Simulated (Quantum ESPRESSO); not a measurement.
# PbS (Galena): zone-centre phonons

Aim: the zone-centre modes of PbS (Galena).

Calculated with Quantum ESPRESSO 7.5; DFT LDA, scalar-relativistic, plane waves, PseudoDojo norm-conserving pseudopotentials.

The database entry behind the starting cell differs from later determinations by our own check (about 0.1 % short), so it need not match the best structure at ambient conditions.

## (1) The starting structure

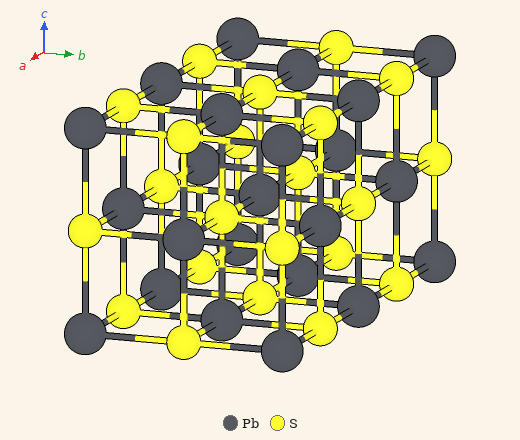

Start, viewed slightly off an axis; lead dark grey, sulfur yellow. 2×1×1 cells are drawn. This picture shows the conventional cell, with its axes. Some periodic images of atoms are drawn too.

## (2) A probe with smearing

Before anything dear is run, a loose run with smearing shows whether this is a metal and how far the cell is from rest.

Input file probe.in:

```
&control
   calculation = 'scf'
   prefix = 'x'
   outdir = './tmp'
   pseudo_dir = './pseudo'
   tprnfor = .true.
   tstress = .true.
   verbosity = 'high'
/
&system
   ibrav = 2
   celldm(1) = 11.20891051
   nat = 2
   ntyp = 2
   ecutwfc = 62.0
   occupations = 'smearing'
   smearing = 'gaussian'
   degauss = 0.01
/
&electrons
   conv_thr = 1.0d-07
   mixing_beta = 0.7
   electron_maxstep = 100
/
ATOMIC_SPECIES
 Pb    207.2000  Pb.upf
 S      32.0600  S.upf
ATOMIC_POSITIONS crystal
 Pb     0.000000000   0.000000000   0.000000000
 S      0.500000000   0.500000000   0.500000000
K_POINTS automatic
 6 6 6 0 0 0
```

Launch:

```sh
$ OMP_NUM_THREADS=1 mpirun -n 4 pw.x -nk 4 -in probe.in > probe.out
```

The log of the run:

```text
[banners, grids, parts of the stress and lines that vanish by symmetry left out]
Program PWSCF v.7.5
     bravais-lattice index     =            2
     lattice parameter (alat)  =      11.2089  a.u.
[...]
kinetic-energy cutoff     =      62.0000  Ry
     charge density cutoff     =     248.0000  Ry
     scf convergence threshold =      1.0E-07
[...]
Exchange-correlation= SLA  PW   NOGX NOGC
                           (   1   4   0   0   0   0   0)
[...]
48 Sym. Ops., with inversion, found
[...]
(     0          1          0      )
                  (     0          0          1      )
[...]
(  0.0000000  1.0000000  0.0000000 )
                  (  0.0000000  0.0000000  1.0000000 )
[...]
(     1          0         -1      )
                  (     0          0         -1      )
[...]
(  0.0000000 -1.0000000  0.0000000 )
[...]
(     0          1         -1      )
                  (     0          1          0      )
[...]
( -1.0000000  0.0000000  0.0000000 )
                  (  0.0000000  1.0000000  0.0000000 )
[...]
number of k points=    16  Gaussian smearing, width (Ry)=  0.0100
[...]
End of self-consistent calculation
[...]
the Fermi energy is     8.4878 ev
!    total energy              =    -162.71675634 Ry
[...]
convergence has been achieved in   7 iterations
[...]
atom    1 type  1   force =     0.00000000    0.00000000   -0.00000000
     atom    2 type  2   force =     0.00000000    0.00000000    0.00000000
[...]
Total force =     0.000000     Total SCF correction =     0.000000
[...]
total   stress  (Ry/bohr**3)                   (kbar)     P=      -26.57
[...]
XML data file, charge density, pseudopotentials, collected wavefunctions

   JOB DONE.
```

Run time: 3 s. Hardware: 4 MPI ranks of Arm Neoverse V1, shared host.

Numbers from this step:

```yaml
volume_per_atom: 26.09 Å³
pressure: -2.657 GPa
gap_on_the_k_mesh: 0.2440 eV
```

A gap of 0.24 eV on this mesh is too small to trust, so smearing is kept; the start stands at -2.7 GPa.

## (3) Relaxing the cell and atoms

The relaxation runs at a cutoff a fifth above that of the response, since stress converges more slowly with the basis than frequencies do. Forces and stress are brought to rest with tight thresholds.

Input file relax.in:

```
&control
   calculation = 'vc-relax'
   prefix = 'x'
   outdir = './tmp'
   pseudo_dir = './pseudo'
   tprnfor = .true.
   tstress = .true.
   forc_conv_thr = 2.0d-05
   etot_conv_thr = 1.0d-07
   nstep = 40
/
&system
   ibrav = 2
   celldm(1) = 11.20891051
   nat = 2
   ntyp = 2
   ecutwfc = 74
   occupations = 'smearing'
   smearing = 'gaussian'
   degauss = 0.002
/
&electrons
   conv_thr = 1.0d-11
   mixing_beta = 0.7
   electron_maxstep = 100
/
&ions
/
&cell
   press_conv_thr = 0.2
/
ATOMIC_SPECIES
 Pb    207.2000  Pb.upf
 S      32.0600  S.upf
ATOMIC_POSITIONS crystal
 Pb     0.000000000   0.000000000   0.000000000
 S      0.500000000   0.500000000   0.500000000
K_POINTS automatic
 10 10 10 0 0 0
```

Launch:

```sh
$ OMP_NUM_THREADS=1 mpirun -n 4 pw.x -nk 4 -in relax.in > relax.out
```

The log of the run:

```text
[banners, grids, parts of the stress and lines that vanish by symmetry left out]
[banner, memory and clock lines left out]
Program PWSCF v.7.5

[...]
kinetic-energy cutoff     =      74.0000  Ry
     charge density cutoff     =     296.0000  Ry
     scf convergence threshold =      1.0E-11
[...]
energy convergence thresh.=      1.0E-07
     force convergence thresh. =      2.0E-05
     press convergence thresh. =      2.0E-01
     Exchange-correlation= SLA  PW   NOGX NOGC
                           (   1   4   0   0   0   0   0)
[...]
48 Sym. Ops., with inversion, found
[...]
number of k points=    47  Gaussian smearing, width (Ry)=  0.0020
[...]
End of self-consistent calculation
[...]
the Fermi energy is     8.4882 ev
!    total energy              =    -162.71654834 Ry
[...]
convergence has been achieved in  10 iterations
[...]
atom    1 type  1   force =     0.00000000    0.00000000   -0.00000000
     atom    2 type  2   force =     0.00000000    0.00000000   -0.00000000
     Total force =     0.000000     Total SCF correction =     0.000000
[...]
total   stress  (Ry/bohr**3)                   (kbar)     P=      -25.74
[...]
number of bfgs steps    =   0
[...]
CELL_PARAMETERS (alat= 11.20891051)
[...]
ATOMIC_POSITIONS (crystal)
Pb              -0.0000000000        0.0000000000        0.0000000000
S                0.5000000000        0.5000000000        0.5000000000
[...]
New effective cutoffs (rho, wfc):  297.97   74.64
[...]
End of self-consistent calculation
[...]
the Fermi energy is     8.6942 ev
!    total energy              =    -162.71724078 Ry
[...]
convergence has been achieved in   7 iterations
[...]
atom    1 type  1   force =     0.00000000    0.00000000    0.00000000
     atom    2 type  2   force =     0.00000000    0.00000000    0.00000000
     Total force =     0.000000     Total SCF correction =     0.000000
[...]
total   stress  (Ry/bohr**3)                   (kbar)     P=      -18.46
[...]
number of bfgs steps    =   1
[...]
CELL_PARAMETERS (alat= 11.20891051)
[...]
ATOMIC_POSITIONS (crystal)
Pb              -0.0000000000        0.0000000000        0.0000000000
S                0.5000000000        0.5000000000        0.5000000000
[...]
New effective cutoffs (rho, wfc):  301.93   75.63
[...]
End of self-consistent calculation
[...]
the Fermi energy is     9.0064 ev
!    total energy              =    -162.71782779 Ry
[...]
convergence has been achieved in   9 iterations
[...]
atom    1 type  1   force =     0.00000000    0.00000000    0.00000000
     atom    2 type  2   force =     0.00000000    0.00000000    0.00000000
     Total force =     0.000000     Total SCF correction =     0.000000
[...]
total   stress  (Ry/bohr**3)                   (kbar)     P=       -6.63
[...]
number of bfgs steps    =   2
[...]
CELL_PARAMETERS (alat= 11.20891051)
[...]
ATOMIC_POSITIONS (crystal)
[...]
New effective cutoffs (rho, wfc):  304.15   76.19
[...]
End of self-consistent calculation
[...]
the Fermi energy is     9.1819 ev
!    total energy              =    -162.71790809 Ry
[...]
convergence has been achieved in   8 iterations
[...]
atom    1 type  1   force =     0.00000000    0.00000000    0.00000000
     atom    2 type  2   force =    -0.00000000   -0.00000000    0.00000000
     Total force =     0.000000     Total SCF correction =     0.000000
[...]
total   stress  (Ry/bohr**3)                   (kbar)     P=        0.33
[...]
number of bfgs steps    =   3
[...]
CELL_PARAMETERS (alat= 11.20891051)
[...]
ATOMIC_POSITIONS (crystal)
[...]
New effective cutoffs (rho, wfc):  304.04   76.16
[...]
End of self-consistent calculation
[...]
the Fermi energy is     9.1736 ev
!    total energy              =    -162.71790828 Ry
[...]
convergence has been achieved in   7 iterations
[...]
atom    1 type  1   force =    -0.00000000   -0.00000000    0.00000000
     atom    2 type  2   force =    -0.00000000    0.00000000   -0.00000000
     Total force =     0.000000     Total SCF correction =     0.000000
[...]
total   stress  (Ry/bohr**3)                   (kbar)     P=       -0.00
[...]
number of bfgs steps    =   4
[...]
small trust_radius: resetting bfgs history
[...]
CELL_PARAMETERS (alat= 11.20891051)
[...]
ATOMIC_POSITIONS (crystal)
[...]
New effective cutoffs (rho, wfc):  304.04   76.16
[...]
End of self-consistent calculation
[...]
the Fermi energy is     9.1737 ev
!    total energy              =    -162.71790828 Ry
[...]
convergence has been achieved in   3 iterations
[...]
atom    1 type  1   force =     0.00000000   -0.00000000    0.00000000
     atom    2 type  2   force =    -0.00000000    0.00000000    0.00000000
     Total force =     0.000000     Total SCF correction =     0.000000
[...]
total   stress  (Ry/bohr**3)                   (kbar)     P=       -0.00
[...]
bfgs converged in   6 scf cycles and   5 bfgs steps
[...]
End of BFGS Geometry Optimization
     Final enthalpy           =    -162.7179082788 Ry
     File ./tmp/x.bfgs deleted, as requested
[...]
CELL_PARAMETERS (alat= 11.20891051)
[...]
ATOMIC_POSITIONS (crystal)
Pb               0.0000000000       -0.0000000000       -0.0000000000
S                0.5000000000        0.5000000000        0.5000000000
[...]
Final scf calculation at the relaxed structure.
[...]
kinetic-energy cutoff     =      74.0000  Ry
     charge density cutoff     =     296.0000  Ry
     scf convergence threshold =      1.0E-13
[...]
press convergence thresh. =      2.0E-01
     Exchange-correlation= SLA  PW   NOGX NOGC
                           (   1   4   0   0   0   0   0)
[...]
48 Sym. Ops., with inversion, found
[...]
number of k points=    47  Gaussian smearing, width (Ry)=  0.0020
[...]
c_bands:  1 eigenvalues not converged
     c_bands:  1 eigenvalues not converged
     c_bands:  1 eigenvalues not converged
[...]
End of self-consistent calculation
[...]
the Fermi energy is     9.1737 ev
!    total energy              =    -162.71790450 Ry
[...]
convergence has been achieved in  10 iterations
[...]
atom    1 type  1   force =     0.00000000    0.00000000    0.00000000
     atom    2 type  2   force =    -0.00000000   -0.00000000   -0.00000000
     Total force =     0.000000     Total SCF correction =     0.000000
[...]
total   stress  (Ry/bohr**3)                   (kbar)     P=        0.01
[...]
XML data file, charge density, pseudopotentials, collected wavefunctions
```

It took 72 s on 4 MPI ranks; 4.8 min of CPU time.

The steps of the relaxation:

```
step  energy less that of the first step (eV)  largest force (eV/Å)  pressure (GPa)  volume (Å³)
   1                                   0.0000                0.0000           -2.57        52.17
   2                                  -0.0094                0.0000           -1.85        51.49
   3                                  -0.0174                0.0000           -0.66        50.48
   4                                  -0.0185                0.0000            0.03        49.93
   5                                  -0.0185                0.0000            0.00        49.95
   6                                  -0.0185                0.0000            0.00        49.95
   7                                  -0.0185                0.0000            0.00        49.95
```

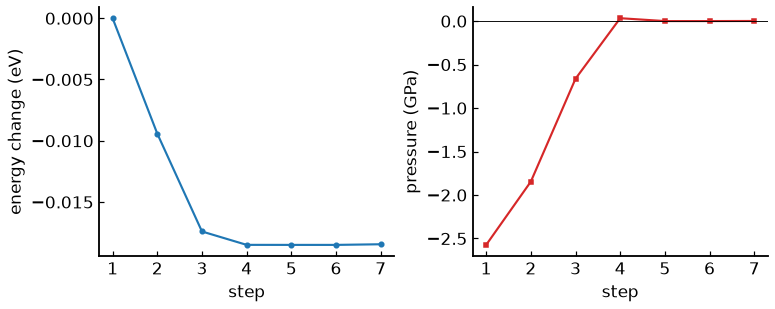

Energy and pressure along the relaxation.

```
conventional cell, symmetrised  before  after  change
                         a (Å)   5.931  5.846  -1.4 %
                         b (Å)   5.931  5.846  -1.4 %
                         c (Å)   5.931  5.846  -1.4 %
              volume (Å³/atom)   26.09  24.98  -4.3 %
```

Final coordinates:

```xyz
2
Lattice="-2.9231 0.0000 2.9231 0.0000 2.9231 2.9231 -2.9231 2.9231 0.0000" Properties=species:S:1:pos:R:3 pbc="T T T"
Pb    0.0000    0.0000    0.0000
S    -2.9231    2.9231    2.9231
```

The last row of the table of steps is pw.x's closing run on a basis chosen anew for the final cell, so its energy can jump.

This step gave:

```yaml
volume_per_atom: 24.98 Å³
pressure: 0.001 GPa
gap_on_the_k_mesh: 0.07770 eV
```

The volume changes by -4.3 % from the cell with which this run began.

## (4) Self-consistent run for the response

The response is built on this ground state, so it is converged far tighter than an energy would need. Smearing stays on, as the first look found no gap above 0.3 eV.

Input file scf.in:

```
&control
   calculation = 'scf'
   prefix = 'x'
   outdir = './tmp'
   pseudo_dir = './pseudo'
   tprnfor = .true.
   tstress = .true.
/
&system
   ibrav = 2
   celldm(1) = 11.04780645
   nat = 2
   ntyp = 2
   ecutwfc = 62.0
   occupations = 'smearing'
   smearing = 'gaussian'
   degauss = 0.002
/
&electrons
   conv_thr = 1.0d-12
   mixing_beta = 0.7
   electron_maxstep = 100
/
ATOMIC_SPECIES
 Pb    207.2000  Pb.upf
 S      32.0600  S.upf
ATOMIC_POSITIONS crystal
 Pb     0.000000000   0.000000000   0.000000000
 S      0.500000000   0.500000000   0.500000000
K_POINTS automatic
 12 12 12 0 0 0
```

Launch:

```sh
$ OMP_NUM_THREADS=1 mpirun -n 4 pw.x -nk 4 -in scf.in > scf.out
```

The log of the run:

```text
[banners, grids, parts of the stress and lines that vanish by symmetry left out]
[banner, memory and clock lines left out]
Program PWSCF v.7.5

[...]
kinetic-energy cutoff     =      62.0000  Ry
     charge density cutoff     =     248.0000  Ry
     scf convergence threshold =      1.0E-12
[...]
Exchange-correlation= SLA  PW   NOGX NOGC
                           (   1   4   0   0   0   0   0)
[...]
48 Sym. Ops., with inversion, found
[...]
number of k points=    72  Gaussian smearing, width (Ry)=  0.0020
[...]
End of self-consistent calculation
[...]
the Fermi energy is     9.1738 ev
!    total energy              =    -162.71787818 Ry
[...]
convergence has been achieved in  11 iterations
[...]
atom    1 type  1   force =     0.00000000    0.00000000    0.00000000
     atom    2 type  2   force =    -0.00000000   -0.00000000   -0.00000000
     Total force =     0.000000     Total SCF correction =     0.000000
[...]
total   stress  (Ry/bohr**3)                   (kbar)     P=       -0.02
[...]
XML data file, charge density, pseudopotentials, collected wavefunctions
```

Elapsed: 14 s, on 4 MPI ranks; 57 s of CPU time.

This step gave:

| Item | Value |
| --- | --- |
| pressure | -0.002 GPa |
| gap on the k-mesh | 0.07750 eV |

The cell stands at -0.002 GPa, close enough for phonons.

(Continued in part 2 of 2.)

[Host names and launcher messages were left out of these logs when they were recorded.]

[Logs are printed without paths, hosts, clocks, repeated set-up lines and the standing remarks that a program may print on its own settings, such as how far it seeks lower states.]

[Hosts, paths, dates, database ids (printed as entryN), source tags and the programs' standing remarks are cut or masked in the printed files.]
